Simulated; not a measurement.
# Charge state 0 of F_i (4-fold void) in BaSnF6 (R-3), part 2 of 2

Aim: the structure, spin and electronic states of F_i (4-fold void) in BaSnF6 (R-3) with charge 0. The model is a cell of 64 host atoms with 1 F put in.

Plane-wave PAW DFT, PBEsol; relaxation and single points of a defect supercell.

So far: Starting point; Relaxation, PBEsol.

### 2. Relaxation, PBEsol (continued)

Level of this step: plane-wave PAW DFT, PBEsol; relaxation of all atoms of a defect supercell.

Step by step:

| step | energy less that of the first step (eV) | largest force component (eV/Å) |
| --- | --- | --- |
| 1 | 0.0000 | 2.1542 |
| 2 | -1.6188 | 0.8311 |
| 3 | -2.0524 | 0.3783 |
| 4 | -2.1798 | 0.2643 |
| 5 | -2.2120 | 0.5195 |
| 6 | -2.2495 | 0.3673 |
| 7 | -2.2747 | 0.2460 |
| 8 | -2.2819 | 0.1230 |
| 9 | -2.2881 | 0.0290 |
| 10 | -2.2894 | 0.0188 |

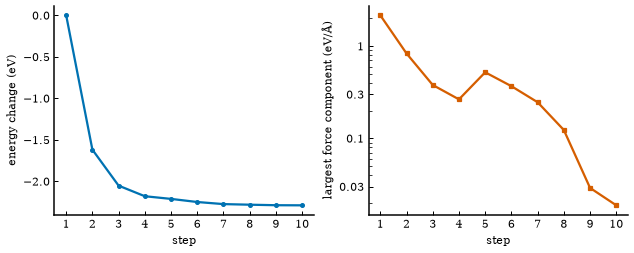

Energy and largest force along the relaxation.

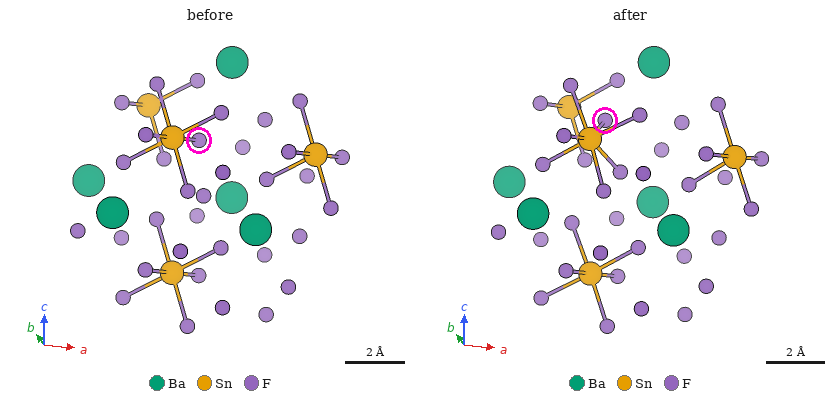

Before and after: the atoms that start within 5 Å of the centre. F7, which moves most, is ringed if it is among them. Bonds to atoms that aren't drawn are left out.

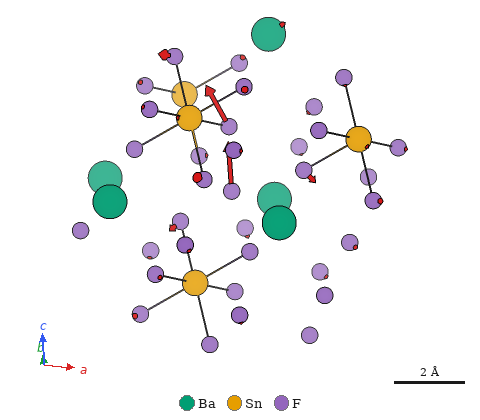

Displacements in the relaxation from the typed sites near the centre, exaggerated, the mean shift taken out; the longest in the cell stands for 0.88 Å. Bonds to atoms that aren't drawn are left out.

The atoms that moved most (Å, from the sites as typed, ahead of the random displacement, the mean shift of all atoms taken out):

| atom | dx | dy | dz | length |
| --- | --- | --- | --- | --- |
| F7 | -0.633 | -0.492 | 0.365 | 0.881 |
| F65 | -0.243 | -0.599 | 0.550 | 0.849 |
| F6 | -0.007 | -0.237 | -0.211 | 0.317 |
| F4 | 0.066 | -0.228 | -0.164 | 0.288 |
| F40 | 0.130 | 0.165 | -0.013 | 0.211 |
| Ba49 | 0.021 | 0.196 | 0.012 | 0.197 |
| F14 | -0.118 | 0.069 | -0.123 | 0.184 |
| F5 | -0.081 | 0.106 | 0.038 | 0.138 |

The largest force component ends at 0.0188 eV/Å, within the tolerance of 0.02 eV/Å. The energy fell by 2.29 eV, counted from the randomly displaced start.

Neighbours of F65 at the end:

| atom | distance (Å) |
| --- | --- |
| F7 | 1.949 |
| Sn2 | 2.104 |
| F4 | 2.375 |
| F40 | 2.445 |
| F14 | 2.604 |
| Ba49 | 2.616 |
| F13 | 2.697 |
| F8 | 2.794 |
| F5 | 2.816 |

### 3. Single point

Defect states can disperse in a cell of this size, so the energy is taken again at a 2×2×2 shifted mesh, on the relaxed structure. This run also reports how far each state near the gap is spread, and the spin density at the nuclei.

The sampling is now a 2×2×2 shifted mesh.

q0_M1.point/input.yaml reads:

```yaml
crystal:
  checkpoint: "../q0_M1.relax.run"
  host: checkpoint
basis:
  ecutwfc: 420
  xc_grid: 2
hamiltonian:
  xc: pbesol
kpoints:
  mp_grid: { grid: [2, 2, 2], shift: [0.5, 0.5, 0.5] }
magnetization:
  spin_polarized: true
  initial_magnetization: 1
  spin_locking: { lock_magnetization: hard }
scf:
  occupations: { method: fermi_dirac, width: 0.01 }
  max_iter: 60
output:
  forces: true
  eigenvalues: true
  charged_corrections:
    epsilon: [2.44, 2.44, 2.55]
    static_epsilon: [10.54, 10.54, 10.08]
    defect_position: [0.369532, 0.310699, 0.035007]
  eigenstates: { localisation: true }
  populations: true
  efg: {}
checkpoint:
  read: "../q0_M1.relax.run"
  write: "../q0_M1.point.run"
  compress: false
  write_wavefunctions: false
  write_every: 100000
```

Launch:

```bash
$ dft run input.yaml --threads 4 --pin off --max-ram 7536MiB --backend cpu --events-out ev --progress --plain --runs-dir out
```

Numbers of over 12 decimals in the logs are rounded to 6 here.

The log of the run:

```text
[...]
crystal.checkpoint: the structure is that of <dir>, a `relax` run, at its step 10: its result, under pbesol at a charge of 0 e; 65 atoms read, 0 with a starting moment; crystal.structure_sha256 for this input is
Sn, Ba: output.efg is read without spin–orbit coupling, which moves field gradients at and beside such atoms by some per cent and up to a factor of two; PAW files take it under magnetization.noncollinear and magnetization.spin_orbit
[...]
Crystal: 65 atoms, lattice volume = 935.830 Å³
Basis set: ecut = 420 eV, 18341 PW (Γ), exchange–correlation on 144×144×144 points (8 copies of the dense FFT grid, shifted against one another)
Bands: 333, of which v1, the nominal top of the filled ones, is band 268 counted from 1 (267 counted from 0)
Symmetry: 1 space group operations
[...]
k-points: 4 of 8 (time reversal used)
[...]
Stability of the state it starts from, as read at its close in the collinear treatment: not read negative (Ritz values of 1 − χ₀K, real part plus size of imaginary part, from 0.99 to 1.0, by its mixing steps under no symmetry); [...]
Starting moments: Σ|m| = 1 μB on 65 of 65 sites; this step starts from the density that it was given
[...]
iter 1 solved again at ethr=5.67e-8 eV; its pass at ethr=3.10e-3 eV (dr2=3.03e-4 eV) is discarded
[...]
SCF iter   5: F=-133780.331945 eV  HF=-133780.331945 eV  |F-HF|=8.73e-11  |Δ(HF+E_count)|=   3.32e-9  Δρ=4.71e-7 (↑4.71e-7 ↓4.51e-7)  dr2=4.89e-9  dr2_m=2.03e-10  M=1.000 μB ∫|m|=1.105 μB  ethr=1.28e-11  ⟨swp⟩=3.0  Hψ=6686  notcnv=0
SCF 1 converged in 5 iterations: F = -133780.331945 eV  dr2 = 4.89e-9
[...]
SCF converged after 5 iterations
Magnetization: 1.0000 μB (268.0000 up, 267.0000 down)
Absolute magnetization: 1.1069 μB (∫|ρ↑−ρ↓|, with the PAW one-centre terms)
[...]
Per-site moments (μB) at R_I (Å): [(0.000150346, 1.115377), (-0.00176439, 0.811488), (0.00455645, 0.819515), [... 62 left out ...]
Free energy (F): -133780.331945 eV
[...]
Internal energy: -133780.331945 eV  (E = F + TS)
E sigma→0 (E₀):  -133780.331945 eV
Fermi energy:    3.953412 (↑ 6.242128, ↓ 3.951407) eV
[...]
--- Forces (eV/Å), atoms counted from 1 ---
  atom   1  Ba     0.00009657     0.00127046    -0.00142663
  atom   2  Sn    -0.00118663    -0.01476964    -0.00418134
  [... 1 atom left out ...]
  atom   4  F      0.00425578     0.00616313     0.00256208
  [... 2 atoms left out ...]
  atom   7  F     -0.00791431    -0.00116848    -0.00962458
  atom   8  F      0.00028349     0.00136223    -0.00265223
  [... 1 atom left out ...]
  atom  10  Sn    -0.00161133     0.00724253     0.00183244
  [... 2 atoms left out ...]
  atom  13  F      0.00139508    -0.00716785     0.00415297
  atom  14  F      0.00147025    -0.00283282     0.00351522
  [... 25 atoms left out ...]
  atom  40  F     -0.00256746     0.00128668    -0.00171708
  [... 8 atoms left out ...]
  atom  49  Ba     0.00074477     0.00460350     0.00213335
  [... 15 atoms left out ...]
  atom  65  F      0.00649993     0.01814974     0.00378836
  max |Σ_I F_I| component: 2.75e-5 eV/Å
--- PAW observables at the nuclei: V_zz in 10²¹ V/m², potentials from the cell's mean, atoms counted from 1 ---
  [... 2 lines on atoms farther from the defect left out ...]
  atom   2  Sn V_zz =    +6.319792   η = 0.8457   by run symmetry: allowed
            electrostatic potential = -8169.189737 V   contact ρ = 1234428.305053 e/Å³   contact ρ_s (e/Å³): all electrons -0.509300, valence -0.500079
  [... 2 lines on atoms farther from the defect left out ...]
  atom   4  F  V_zz =    +9.389972   η = 0.3664   by run symmetry: allowed
[...]
atom   7  F  V_zz =   +18.418306   η = 0.4154   by run symmetry: allowed
[...]
atom   8  F  V_zz =   +11.868008   η = 0.3309   by run symmetry: allowed
[...]
atom  10  Sn V_zz =    -4.539795   η = 0.6553   by run symmetry: allowed
[...]
atom  13  F  V_zz =   +10.932970   η = 0.2780   by run symmetry: allowed
[...]
atom  14  F  V_zz =   +12.136459   η = 0.2548   by run symmetry: allowed
[...]
atom  40  F  V_zz =   +11.376866   η = 0.3737   by run symmetry: allowed
[...]
atom  49  Ba V_zz =    +7.122205   η = 0.7512   by run symmetry: allowed
[...]
atom  65  F  V_zz =   +18.651873   η = 0.7659   by run symmetry: allowed
[...]
--- Band table (eV; the first three rows and the last of 8) ---
[...]
[... further k-points left out ...]
--- Löwdin populations: 65 sites ---
  site symbol       q [e]    m [muB]
     0     Ba      8.1778     0.0001
     1     Sn     12.0534    -0.0114
  [... 1 atom left out ...]
     3      F      7.5581     0.0466
  [... 2 atoms left out ...]
     6      F      7.3305     0.4281
     7      F      7.5589    -0.0016
  [... 1 atom left out ...]
     9     Sn     12.0547    -0.0006
  [... 2 atoms left out ...]
    12      F      7.5596     0.0156
    13      F      7.5624     0.0030
  [... 25 atoms left out ...]
    39      F      7.5576     0.0058
  [... 8 atoms left out ...]
    48     Ba      8.1794    -0.0007
  [... 15 atoms left out ...]
    64      F      7.3141     0.4418
  spilling = 0.005392 (of n_electrons = 535.000000)
```

Wall time 4.6 min (4 threads of Arm Neoverse V1, shared host); peak memory 5.8 GiB.

The column dr2 measures how far the density is from self-consistency, as an energy; F and HF (Harris–Foulkes) agree once it is small.

Under PBEsol at a 2×2×2 shifted mesh the largest force component on this structure is 0.02 eV/Å.

States next to the filling edge at the first k-point, on the run's own zero (eigenstates.tsv). The participation number counts the atoms that a state is spread over, of 65; bands count from 0.

| spin | band | energy (eV) | occupation | participation | largest share on | share |
| --- | --- | --- | --- | --- | --- | --- |
| down | 261 | 3.264 | 1.00 | 19.9 | F22 | 0.13 |
| down | 262 | 3.304 | 1.00 | 24.1 | F24 | 0.11 |
| down | 263 | 3.337 | 1.00 | 18.9 | F14 | 0.14 |
| down | 264 | 3.413 | 1.00 | 17.5 | F40 | 0.14 |
| down | 265 | 3.443 | 1.00 | 9.0 | F6 | 0.25 |
| down | 266 | 3.469 | 1.00 | 22.0 | F4 | 0.08 |
| down | 267 | 4.434 | 0.00 | 2.9 | F65 | 0.42 |
| down | 268 | 9.169 | 0.00 | 48.6 | Sn2 | 0.05 |
| down | 269 | 9.528 | 0.00 | 18.5 | Sn2 | 0.15 |
| down | 270 | 9.590 | 0.00 | 25.8 | Sn42 | 0.10 |
| down | 271 | 9.614 | 0.00 | 22.0 | Sn26 | 0.14 |
| up | 262 | 3.253 | 1.00 | 19.7 | F3 | 0.11 |
| up | 263 | 3.299 | 1.00 | 23.2 | F19 | 0.11 |
| up | 264 | 3.327 | 1.00 | 25.6 | F30 | 0.09 |
| up | 265 | 3.368 | 1.00 | 18.3 | F40 | 0.13 |
| up | 266 | 3.399 | 1.00 | 20.6 | F6 | 0.13 |
| up | 267 | 3.465 | 1.00 | 12.3 | F4 | 0.17 |
| up | 268 | 9.160 | 0.00 | 47.4 | Sn2 | 0.06 |
| up | 269 | 9.502 | 0.00 | 16.4 | Sn2 | 0.18 |
| up | 270 | 9.587 | 0.00 | 25.6 | Sn42 | 0.10 |
| up | 271 | 9.612 | 0.00 | 22.4 | Sn26 | 0.14 |
| up | 272 | 9.681 | 0.00 | 21.9 | Sn58 | 0.15 |

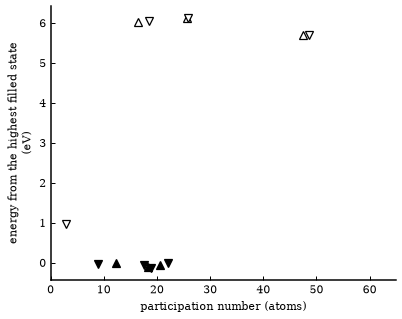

States next to the filling edge at the first k-point: energy against spread. Filled marks are occupied, open marks empty; triangles up and down are the spins.

Under PBEsol at the first k-point of a 2×2×2 shifted mesh, the highest filled state is spin down, spread over 22 of 65 atoms, and the lowest empty one, 0.96 eV above it, is spin down, spread over 3 of 65 atoms.

Valence electrons by atom (Löwdin), nearest atoms first, with the excess over far atoms of the same element, which can also hold differences between inequivalent host sites (the log counts sites from 0):

| atom | distance from the centre (Å) | electrons | excess |
| --- | --- | --- | --- |
| F65 | 0.85 | 7.314 | -0.253 |
| F13 | 1.87 | 7.560 | -0.008 |
| F14 | 2.18 | 7.562 | -0.005 |
| F4 | 2.32 | 7.558 | -0.009 |
| Ba49 | 2.37 | 8.179 | 0.000 |
| F40 | 2.37 | 7.558 | -0.010 |
| Sn2 | 2.70 | 12.053 | -0.004 |
| F7 | 2.76 | 7.331 | -0.237 |

The largest moments in the atoms' spheres: F65 0.42, F7 0.41, F4 0.05, F6 0.04, F13 0.02, F19 0.02 μB.

Contact couplings A = (2/3) μ0 ge μB gN μN ρs / (2S h), for each element's most abundant magnetic isotope:

| atom | isotope | distance from the centre (Å) | contact spin density (e/Å³) | A (MHz) |
| --- | --- | --- | --- | --- |
| F7 | 19F | 2.76 | 0.284 | 177.0 |
| F65 | 19F | 0.85 | 0.219 | 136.8 |
| Sn2 | 119Sn | 2.70 | -0.509 | 126.5 |
| F4 | 19F | 2.32 | 0.0154 | 9.6 |
| F13 | 19F | 1.87 | 0.0129 | 8.0 |
| Sn18 | 119Sn | 4.91 | -0.0318 | 7.9 |
| Sn10 | 119Sn | 2.90 | -0.0318 | 7.9 |
| F5 | 19F | 3.45 | -0.0125 | -7.8 |
| F8 | 19F | 3.06 | -0.00973 | -6.1 |
| F6 | 19F | 4.38 | 0.00808 | 5.0 |

From the caveats of place-levels on the PBEsol run of this state at a 2×2×2 shifted mesh, each cut to its opening words:

- charge 0 (1 μB): its displacements don't fall off away from the defect: farther atoms stand 0.048 Å off the host's places
- charge 0 (1 μB): flagged: stability check not made

### 4. Results

```json
{
  "charge": "0",
  "total moment": "1.00 μB, locked in the input",
  "energy gained in the first finished relaxation of this state as set up": "2.29 eV, from the start as set up",
  "largest displacement from the places given at the start": "0.88 Å",
  "neighbours of F65": "F 1.95, Sn 2.10, F 2.38, F 2.44, F 2.60, Ba 2.62 Å",
  "highest filled state at the first k-point": "spin down, spread over 22 of 65 atoms",
  "lowest empty state at the first k-point": "0.96 eV above it, spin down, spread over 3 of 65 atoms",
  "largest moment in an atom's sphere": "0.42 μB on F65; 1 other comes within a tenth of that",
  "largest contact hyperfine coupling": "177 MHz (19F, F7)"
}
```

What this shows: At charge 0 the cell relaxes by 2.29 eV from its start (a figure that depends in part on that start) in its first finished relaxation; after the last one (PBEsol) atoms stand up to 0.88 Å from the places given at the start; at the first k-point the highest filled state is spread over 22 of 65 atoms and the lowest empty one lies 0.96 eV above it. place-levels (PBEsol) holds charge 0 at 1 μB, and puts (+1/0) at 0.03 eV and (0/−1) at 1.23 eV above the valence top, with a gap of 5.25 eV. The energy fell by 2.289 eV from the randomly displaced start; against the sites as typed, F7 ends farthest off, by 0.88 Å, once the mean shift is taken out. F65 ends 0.85 Å from where it was put, so the defect's name tells the start alone. What this leaves open: PBEsol makes the gap too small and tends to spread out bound carriers; spin–orbit coupling, which can matter with heavy atoms, is left out.

[Logs are printed without paths, hosts, clocks, repeated set-up lines and the standing remarks that a program may print on its own settings, such as how far it seeks lower states.]

[Hosts, paths, dates, database ids (printed as entryN), source tags and the programs' standing remarks are cut or masked in the printed files.]

[A defect's name tells the site on which it was built; relaxed atoms can leave that site.]

[For some hosts the program warned that the k-mesh of the response run may be too coarse for force constants and the static dielectric constant; such warnings are not shown here.]
